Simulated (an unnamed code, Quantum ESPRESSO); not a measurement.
# CdS (Hawleyite): third-order response, part 2 of 3

Aim: Raman and infrared lines of CdS (Hawleyite).

Quantum ESPRESSO 8.0 development, patched; DFT LDA, scalar-relativistic, plane waves, PseudoDojo norm-conserving pseudopotentials.

So far. Step 2 (A probe with smearing): A gap of 0.86 eV opens on this mesh, so the crystal is taken as an insulator; the start stands at -2.4 GPa. Step 4 (Self-consistent run for the response): The cell stands at -0.028 GPa, close enough for phonons. The relaxed cell has a = 5.759 Å (conventional setting).

### Step 5. Linear response at Γ

At q = 0 one unit cell holds all displacements; symmetry groups them into irreducible representations that are solved one by one. The response to a field gives ε∞ and the Born charges, which polar modes need. Third-order response adds the Raman tensors.

Input file ph.in:

```
phonons
&INPUTPH
  prefix = 'x'
  outdir = './tmp'
  fildyn = 'g.dyn'
  tr2_ph = 1.0d-18
  epsil  = .true.
  lraman = .true.
  elop   = .true.
/
0.000000000000 0.000000000000 0.000000000000
```

On the command line:

```bash
OMP_NUM_THREADS=1 mpirun -n 8 ph.x -nk 8 -in ph.in > ph.out
```

Output:

```text
[banners, grids, parts of the stress and lines that vanish by symmetry left out]
[banner, memory and clock lines left out]
Program PHONON v.8.0dev

     Dynamical matrices for q-points given in input
     (   1q-points):
       N         xq(1)         xq(2)         xq(3)
       1   0.000000000   0.000000000   0.000000000

     ./tmp/x.save/

     IMPORTANT: XC functional enforced from input :
     Exchange-correlation= PW
                           (   1   4   0   0   0   0   0)
     Any further DFT definition will be discarded
     Please, verify this is what you really want

     In Cd.upf r*V + 2Z of the local potential adds  1.5E-02 Ry bohr^3 between 6 and 10 bohr.
     Times the mean valence density, that enters the energy per atom

     G-vector sticks info

     Reading collected, re-writing distributed wavefunctions in ./tmp/

     Number and degeneracy of irreps per q-point
       N         xq(1)         xq(2)         xq(3)   N irreps
       1   0.000000000   0.000000000   0.000000000       2
        3   3

     Calculation of q =    0.0000000   0.0000000   0.0000000

     phonons

     bravais-lattice index     =            0
     lattice parameter (alat)  =       7.6957  a.u.
     unit-cell volume          =     322.2721 (a.u.)^3
     number of atoms/cell      =            2
     number of atomic types    =            2
     kinetic-energy cut-off    =     102.0000  Ry
     charge density cut-off    =     408.0000  Ry
     convergence threshold     =      1.0E-18
     beta                      =       0.7000
     number of iterations used =            4
     Exchange-correlation= PW
                           (   1   4   0   0   0   0   0)

     celldm(1)=    7.69566  celldm(2)=    0.00000  celldm(3)=    0.00000
     celldm(4)=    0.00000  celldm(5)=    0.00000  celldm(6)=    0.00000

     crystal axes: (cart. coord. in units of alat)
               a(1) = ( -0.7071  0.0000  0.7071 )
               a(2) = (  0.0000  0.7071  0.7071 )
               a(3) = ( -0.7071  0.7071  0.0000 )

     reciprocal axes: (cart. coord. in units 2 pi/alat)
               b(1) = ( -0.7071 -0.7071  0.7071 )
               b(2) = (  0.7071  0.7071  0.7071 )
               b(3) = ( -0.7071  0.7071 -0.7071 )

     Atoms inside the unit cell:

     Cartesian axes

     site n.  atom      mass           positions (alat units)
        1  Cd    112.4140   tau(    1) = (    0.00000    0.00000    0.00000  )
        2  S      32.0600   tau(    2) = (   -0.35355    0.35355    0.35355  )

     Computing dynamical matrix for
                    q = (   0.0000000   0.0000000   0.0000000 )

     25 Sym.Ops. (with q -> -q+G )

     G cutoff =  612.0575  (  44975 G-vectors)     FFT grid: ( 50, 50, 50)
     number of k points=    72
                       cart. coord. in units 2pi/alat
        k(    1) = (   0.0000000   0.0000000   0.0000000), wk =   0.0011574
        k(    2) = (  -0.0589256   0.0589256  -0.0589256), wk =   0.0092593
        k(    3) = (  -0.1178511   0.1178511  -0.1178511), wk =   0.0092593
        [... further k-points left out ...]

     PseudoPot. # 1 for Cd read from file:
     ./pseudo/Cd.upf
     Pseudo is Norm-conserving + core correction, Zval = 20.0

     PseudoPot. # 2 for S  read from file:
     ./pseudo/S.upf
     Pseudo is Norm-conserving + core correction, Zval =  6.0

     Mode symmetry, T_d (-43m)  point group:

     Electric field:
     Dielectric constant
     Born effective charges as d Force / d E
     Raman tensor
     Electro-optic tensor

     Atomic displacements:
     There are    2 irreducible representations

     Representation     1      3 modes -  To be done

     Representation     2      3 modes -  To be done

     Alpha used in Ewald sum =   2.8000

     Electric Fields Calculation

     The passes end when |ddv_scf|^2 is under  4.4E-20 (on this mesh; tr2_ph alone asks  1.0E-18)

      iter #   1   av.it.:   9.4
      thresh= 1.000E-02 alpha_mix =  0.700 |ddv_scf|^2 =  1.071E-07

      [... iterations left out ...]
      iter #   9   av.it.:  19.3
      thresh= 5.550E-11 alpha_mix =  0.700 |ddv_scf|^2 =  6.795E-21

     End of electric fields calculation

          Dielectric constant in cartesian axis

          (       6.776083098      -0.000000000       0.000000000 )
          (       0.000000000       6.776083098       0.000000000 )
          (       0.000000000       0.000000000       6.776083098 )

          Effective charges (d Force / dE) in cartesian axis without acoustic sum rule applied (asr)

           atom    1  Cd    Mean Z*:        2.13894
      Ex  (        2.13894       -0.00000       -0.00000 )
      Ey  (       -0.00000        2.13894        0.00000 )
      Ez  (       -0.00000        0.00000        2.13894 )
           atom    2  S     Mean Z*:       -2.14199
      Ex  (       -2.14199        0.00000       -0.00000 )
      Ey  (       -0.00000       -2.14199        0.00000 )
      Ez  (        0.00000        0.00000       -2.14199 )

          Effective charges Sum: Mean:       -0.00305
             -0.00305       -0.00000       -0.00000
             -0.00000       -0.00305        0.00000
             -0.00000        0.00000       -0.00305

          Effective charges (d Force / dE) in cartesian axis with asr applied:
           atom    1  Cd    Mean Z*:        2.14046
      E*x (        2.14046       -0.00000       -0.00000 )
      E*y (       -0.00000        2.14046        0.00000 )
      E*z (       -0.00000        0.00000        2.14046 )
           atom    2  S     Mean Z*:       -2.14046
      E*x (       -2.14046        0.00000        0.00000 )
      E*y (        0.00000       -2.14046       -0.00000 )
      E*z (        0.00000       -0.00000       -2.14046 )

     Calling punch_plot_e
     Writing on file  drho

     Computing Pc [DH,Drho] |psi>

     Derivative coefficient:  0.001000    Threshold: 1.00E-12
     Message from routine dhdrhopsi:
     some bands at k + dk did not converge to eth_ns: the Raman tensors may be inaccurate, compare with a run at another eth_ns or dek
     Non-scf  u_k: avg # of iterations = 28.6
     Non-scf Du_k: avg # of iterations = 43.9

          Dielectric constant from finite-differences

          (       6.775572881      -0.000000000      -0.000000000 )
          (      -0.000000000       6.775572881      -0.000000000 )
          (      -0.000000000      -0.000000000       6.775572881 )

              Electro-optic tensor is defined as
            the derivative of the dielectric tensor
              with respect to one electric field
                 units are Rydberg a.u.

            to obtain the static chi^2 multiply by 1/2

            to convert to pm/Volt multiply per 2.7502

          Electro-optic tensor in cartesian axis:

          (       0.000000000       0.000000000       0.000000000 )
          (       0.000000000      -0.000000000     -27.021788494 )
          (      -0.000000000     -27.021788494      -0.000000000 )

          (       0.000000000       0.000000000     -27.021788494 )
          (       0.000000000      -0.000000000       0.000000000 )
          (     -27.021788494       0.000000000      -0.000000000 )

          (      -0.000000000     -27.021788494      -0.000000000 )
          (     -27.021788494       0.000000000      -0.000000000 )
          (      -0.000000000      -0.000000000      -0.000000000 )

          Electro-optic tensor: contribution #   1

          (      -0.000000000      -0.000000000      -0.000000000 )
          (      -0.000000000      -0.000000000     -26.750890545 )
          (       0.000000000     -26.750890545      -0.000000000 )

          (      -0.000000000      -0.000000000     -26.750890545 )
          (      -0.000000000      -0.000000000      -0.000000000 )
          (     -26.750890545      -0.000000000       0.000000000 )

          (       0.000000000     -26.750890545      -0.000000000 )
          (     -26.750890545       0.000000000      -0.000000000 )
          (      -0.000000000       0.000000000      -0.000000000 )

          Electro-optic tensor: contribution #   2

          (       0.000000000       0.000000000       0.000000000 )
          (      -0.000000000      -0.000000000      -0.270897949 )
          (       0.000000000      -0.270897949       0.000000000 )

          (       0.000000000      -0.000000000      -0.270897949 )
          (      -0.000000000      -0.000000000       0.000000000 )
          (      -0.270897949       0.000000000      -0.000000000 )

          (       0.000000000      -0.270897949       0.000000000 )
          (      -0.270897949       0.000000000      -0.000000000 )
          (       0.000000000      -0.000000000       0.000000000 )

     Computing Second order response

      iter #   1   av.it.:  15.9
      thresh= 1.000E-02 alpha_mix =  0.700 |ddv_scf|^2 =  1.296E-06

      [... iterations left out ...]
      iter #  14   av.it.:  20.4
      thresh= 1.887E-11 alpha_mix =  0.700 |ddv_scf|^2 =  3.804E-21

          Raman tensor (au^-1) in cartesian axis

           atom      1
          (       0.000000000       0.000000000       0.000000000 )
          (      -0.000000000       0.000000000      -0.353567492 )
          (       0.000000000      -0.353567492       0.000000000 )

          (       0.000000000       0.000000000      -0.353567492 )
          (      -0.000000000       0.000000000      -0.000000000 )
          (      -0.353567492      -0.000000000       0.000000000 )

          (       0.000000000      -0.353567492       0.000000000 )
          (      -0.353567492      -0.000000000       0.000000000 )
          (       0.000000000       0.000000000       0.000000000 )

           atom      2
          (      -0.000000000      -0.000000000      -0.000000000 )
          (       0.000000000       0.000000000       0.352590924 )
          (       0.000000000       0.352590924       0.000000000 )

          (       0.000000000      -0.000000000       0.352590924 )
          (       0.000000000       0.000000000       0.000000000 )
          (       0.352590924       0.000000000      -0.000000000 )

          (      -0.000000000       0.352590924      -0.000000000 )
          (       0.352590924       0.000000000      -0.000000000 )
          (       0.000000000      -0.000000000       0.000000000 )

     Raman tensor (A^2)

     atom #    1    pol.  1
      0.280266434302E-14      0.984542080207E-15      0.539391084312E-14
     -0.311081169844E-15      0.429761424693E-14     -0.253914478399E+01
      0.629088078547E-14     -0.253914478399E+01      0.549357417005E-14
     atom #    1    pol.  2
      0.208083867640E-14      0.110838778526E-14     -0.253914478399E+01
     -0.286898791718E-15      0.347612525338E-14     -0.108420540713E-14
[...]
atom #    1    pol.  3
[...]
atom #    2    pol.  1
[...]
atom #    2    pol.  2
[...]
atom #    2    pol.  3
[...]
0.352363071529E-16     -0.832542922569E-15      0.832542922569E-15

     Representation #   1 modes #   1   2   3

     Self-consistent Calculation

     The passes end when |ddv_scf|^2 is under  4.4E-20 (on this mesh; tr2_ph alone asks  1.0E-18)

      iter #   1   av.it.:   8.9
      thresh= 1.000E-02 alpha_mix =  0.700 |ddv_scf|^2 =  8.984E-08

      [... iterations left out ...]
      iter #   9   av.it.:  19.8
      thresh= 2.111E-11 alpha_mix =  0.700 |ddv_scf|^2 =  2.110E-21

     End of self-consistent calculation

     Convergence has been achieved

     Representation #   2 modes #   4   5   6

     Self-consistent Calculation

     The passes end when |ddv_scf|^2 is under  4.4E-20 (on this mesh; tr2_ph alone asks  1.0E-18)

      iter #   1   av.it.:  13.1
      thresh= 1.000E-02 alpha_mix =  0.700 |ddv_scf|^2 =  4.825E-06

      [... iterations left out ...]
      iter #  10   av.it.:  18.9
      thresh= 2.305E-11 alpha_mix =  0.700 |ddv_scf|^2 =  5.834E-22

     End of self-consistent calculation

     Convergence has been achieved

     Number of q in the star =    1
     List of q in the star:
          1   0.000000000   0.000000000   0.000000000

          Dielectric constant in cartesian axis

          (       6.776083098      -0.000000000       0.000000000 )
          (       0.000000000       6.776083098       0.000000000 )
          (       0.000000000       0.000000000       6.776083098 )

          Effective charges (d Force / dE) in cartesian axis without acoustic sum rule applied (asr)

           atom    1  Cd    Mean Z*:        2.13894
      Ex  (        2.13894       -0.00000       -0.00000 )
      Ey  (       -0.00000        2.13894        0.00000 )
      Ez  (       -0.00000        0.00000        2.13894 )
           atom    2  S     Mean Z*:       -2.14199
      Ex  (       -2.14199        0.00000       -0.00000 )
      Ey  (       -0.00000       -2.14199        0.00000 )
      Ez  (        0.00000        0.00000       -2.14199 )

          Effective charges Sum: Mean:       -0.00305
             -0.00305       -0.00000       -0.00000
             -0.00000       -0.00305        0.00000
             -0.00000        0.00000       -0.00305

          Effective charges (d Force / dE) in cartesian axis with asr applied:
           atom    1  Cd    Mean Z*:        2.14046
      E*x (        2.14046       -0.00000       -0.00000 )
      E*y (       -0.00000        2.14046        0.00000 )
      E*z (       -0.00000        0.00000        2.14046 )
           atom    2  S     Mean Z*:       -2.14046
      E*x (       -2.14046        0.00000        0.00000 )
      E*y (        0.00000       -2.14046       -0.00000 )
      E*z (        0.00000       -0.00000       -2.14046 )

     Diagonalizing the dynamical matrix

     q = (    0.000000000   0.000000000   0.000000000 )

 **************************************************************************
     freq (    1) =      -0.009314 [THz] =      -0.310694 [cm-1]
     freq (    2) =      -0.009314 [THz] =      -0.310694 [cm-1]
     freq (    3) =      -0.009314 [THz] =      -0.310694 [cm-1]
     freq (    4) =       7.316140 [THz] =     244.040146 [cm-1]
     freq (    5) =       7.316140 [THz] =     244.040146 [cm-1]
     freq (    6) =       7.316140 [THz] =     244.040146 [cm-1]
 **************************************************************************

     Mode symmetry, T_d (-43m)  point group:

     freq (   1-   3) =         -0.3  [cm-1]   --> T_2  G_15 P_4   I+R
     freq (   4-   6) =        244.0  [cm-1]   --> T_2  G_15 P_4   I+R
```

This step gave:

```yaml
miss_of_the_charge_sum_rule: 0.003050 e
largest_acoustic_frequency_at_the_zone_centre_before_the_sum_rule: -0.31 cm⁻¹
highest_optical_zone_centre_mode_no_lo_to_term: 244.0 cm⁻¹
lowest_optical_zone_centre_mode: 244.0 cm⁻¹
mean_high_frequency_dielectric_constant: 6.776
largest_born_charge_in_size_third_of_the_trace: 2.142 e
```

Born charge (rows field, columns displacement), before the sum rule (e), principal values of the symmetric part by kind of site:

```
atom  atoms with these values    low  middle   high   mean
 Cd1                        1   2.14    2.14   2.14   2.14
  S2                        1  -2.14   -2.14  -2.14  -2.14
```

In full for S2:

```
-2.14  0.00  0.00
 0.00 -2.14  0.00
 0.00  0.00 -2.14
```

High-frequency dielectric tensor:

```
6.78 0.00 0.00
0.00 6.78 0.00
0.00 0.00 6.78
```

The acoustic modes at Γ come out as far as 0.3 cm⁻¹ from zero, where they should vanish, a small numerical error; the Born charges miss their sum rule by 0.0030 e, which is good.

### Step 6. Zone-centre analysis

A rigid shift of the crystal must cost nothing, but grids and finite bases break this; the acoustic sum rule is imposed before the matrix is diagonalised again. With Born charges the intensities follow, and the static dielectric tensor.

Input file dynmat.in:

```
&INPUT
  fildyn = 'g.dyn'
  asr    = 'simple'
  fileig = 'dynmat.eig'
  lperm  = .true.
/
```

On the command line:

```bash
dynmat.x -in dynmat.in > dynmat.out
```

Output:

```text
[banner, memory and clock lines left out]
Program DYNMAT v.8.0dev

     Reading Dynamical Matrix from file g.dyn
     ...Force constants read
     ...epsilon and Z* read
     ...Raman cross sections read
     A direction for q was not specified:TO-LO splitting will be absent

     Polarizability (A^3 units)
     multiply by 0.341838 for Clausius-Mossotti correction (not under assume_isolated = 'mt')
        21.950767    0.000000    0.000000
        -0.000000   21.950767    0.000000
         0.000000    0.000000   21.950767

     IR activities are in (D/A)^2/amu units
     Raman activities are in A^4/amu units
     multiply Raman by 0.013655 for Clausius-Mossotti correction (not under assume_isolated = 'mt')

# mode   [cm-1]    [THz]      IR          Raman   depol.fact
    1     -0.00   -0.0000    0.0000         0.0000    0.7500
    2     -0.00   -0.0000    0.0000         0.0000    0.7500
    3     -0.00   -0.0000    0.0000         0.0000    0.7500
    4    244.04    7.3162    4.2373         5.4042    0.7500
    5    244.04    7.3162    4.2373         5.4042    0.7500
    6    244.04    7.3162    4.2373         5.4042    0.7500

Electronic dielectric permittivity tensor (relative, adimensional)
         6.776083    0.000000    0.000000
        -0.000000    6.776083    0.000000
         0.000000    0.000000    6.776083

 ... with zone-center polar mode contributions
         9.953624    0.000000    0.000000
         0.000000    9.953624    0.000000
         0.000000    0.000000    9.953624
```

Read from the output:

* mean static dielectric constant: 9.954

Unit eigenvectors of the mass-weighted matrix after the sum rule; no LO-TO term. The modes at Γ (shares of kinetic energy by element, %):

```
mode  frequency (cm⁻¹)  symmetry  Cd %  S %
   1               0.0  acoustic    78   22
   2               0.0  acoustic    78   22
   3               0.0  acoustic    78   22
   4             244.0        T2    22   78
   5             244.0        T2    22   78
   6             244.0        T2    22   78
```

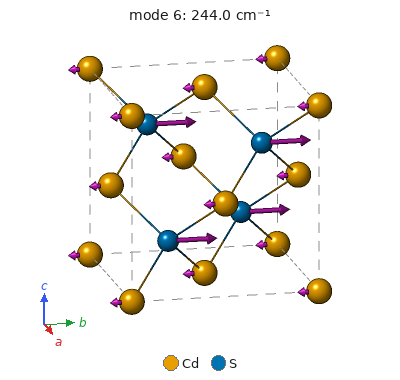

Displacement patterns of mode 6 at Γ; arrows are exaggerated. Bonds to atoms that aren't drawn are left out. Some periodic images of atoms are drawn too.

Degenerate modes summed, no LO-TO term. Lines of the infrared spectrum (strongest = 100):

```
position (cm⁻¹)  lines merged  label  IR intensity, relative
            244             3     T2                     100
```

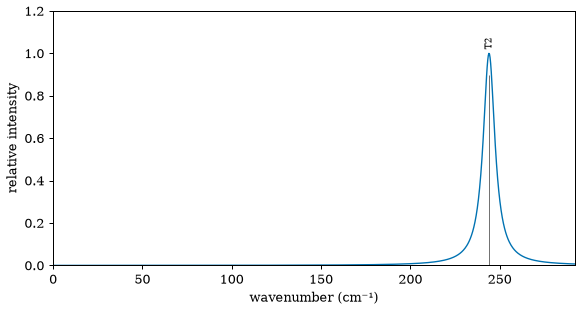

The infrared spectrum, broadened with Lorentzians of width 8 cm⁻¹; bars mark the lines.

Degenerate modes summed. Raman lines, with heights relative to the strongest:

```
position (cm⁻¹)  lines merged  label  Raman activity, relative
            244             3     T2                       100
```

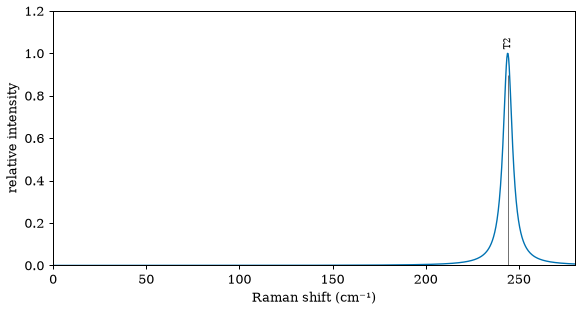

The Raman spectrum, broadened with Lorentzians of width 6 cm⁻¹; bars mark the lines.

Static dielectric tensor (ions relaxed, fixed cell):

```
9.95 0.00 0.00
0.00 9.95 0.00
0.00 0.00 9.95
```

The rule moves no optical mode by more than 0.1 cm⁻¹.

### Step 7. Sum rules set otherwise (asr no)

Without the rule the raw error of the acoustic modes shows.

Input file dynmat.in:

```
&INPUT
  fildyn = 'g.dyn'
  asr    = 'no'
  fileig = 'dynmat.eig'
  lperm  = .true.
/
```

On the command line:

```bash
dynmat.x -in dynmat.in > dynmat.out
```

Output:

```text
[banner, memory and clock lines left out]
Program DYNMAT v.8.0dev

     Reading Dynamical Matrix from file g.dyn
     ...Force constants read
     ...epsilon and Z* read
     ...Raman cross sections read
     A direction for q was not specified:TO-LO splitting will be absent

     Polarizability (A^3 units)
     multiply by 0.341838 for Clausius-Mossotti correction (not under assume_isolated = 'mt')
        21.950767    0.000000    0.000000
        -0.000000   21.950767    0.000000
         0.000000    0.000000   21.950767

     IR activities are in (D/A)^2/amu units
     Raman activities are in A^4/amu units
     multiply Raman by 0.013655 for Clausius-Mossotti correction (not under assume_isolated = 'mt')

# mode   [cm-1]    [THz]      IR          Raman   depol.fact
    1     -0.31   -0.0093    0.0000         0.0000    0.7500
    2     -0.31   -0.0093    0.0000         0.0000    0.7500
    3     -0.31   -0.0093    0.0000         0.0000    0.7500
    4    244.04    7.3161    4.2407         5.4042    0.7500
    5    244.04    7.3161    4.2407         5.4042    0.7500
    6    244.04    7.3161    4.2407         5.4042    0.7500

Electronic dielectric permittivity tensor (relative, adimensional)
         6.776083    0.000000    0.000000
        -0.000000    6.776083    0.000000
         0.000000    0.000000    6.776083

 ... with zone-center polar mode contributions
         9.956159    0.000000    0.000000
         0.000000    9.956159    0.000000
         0.000000    0.000000    9.956159
```

Read from the output:

| Quantity | Value |
| --- | --- |
| mean static dielectric constant | 9.956 |

Zone-centre frequencies as printed; negative means imaginary. Modes:

```
mode  frequency (cm⁻¹)
   1             -0.31
   2             -0.31
   3             -0.31
   4               244
   5               244
   6               244
```

Against the first rule no mode moves by more than 0.4 cm⁻¹.

(Continued in part 3 of 3.)

[Host names and launcher messages were left out of these logs when they were recorded.]

[Logs are printed without paths, hosts, clocks, repeated set-up lines and the standing remarks that a program may print on its own settings, such as how far it seeks lower states.]

[Hosts, paths, dates, database ids (printed as entryN), source tags and the programs' standing remarks are cut or masked in the printed files.]
